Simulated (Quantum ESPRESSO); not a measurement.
# Atoms in TaC

TaC, cubic, space group Fm3̄m (No. 225), with a = 4.414 Å. The picture shows the structure after relaxing cell and atoms with PBEsol with D3(BJ) dispersion in Quantum ESPRESSO.

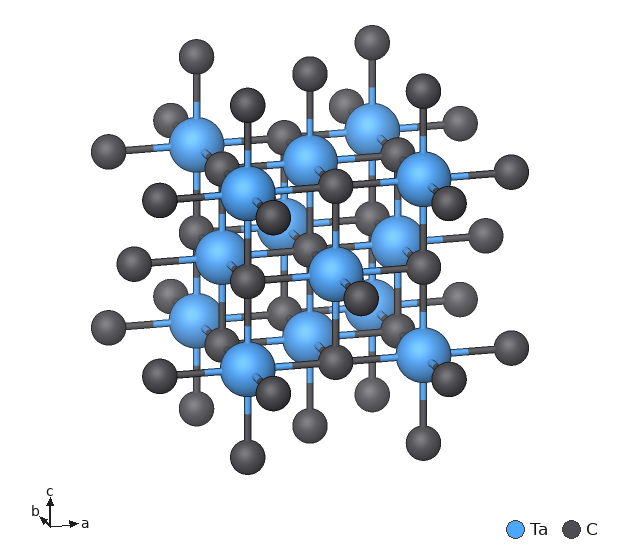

Atoms beyond the cell are drawn where they complete the neighbours of those inside.

## Questions

1. By how many C atoms is Ta surrounded, and in which shape?
2. And seen from C: to which atoms is it bound?
3. Which formula do these two numbers give?

## Answers

1. Six C, at the corners of a regular octahedron, 2.21 Å away.
2. To six Ta.
3. Each Ta has 6 bonds to C and each C has 6 to Ta, so there is 6/6 = 1 C for each Ta: TaC.

Run time: 14 s on 8 MPI ranks of Arm Neoverse V2, shared host (Quantum ESPRESSO's pw.x, cell relaxation, PBEsol+D3(BJ), TaC, 2 atoms, k-mesh 12×12×12, cutoff 612.3 eV).

[This study's Quantum ESPRESSO runs used version 7.5.]
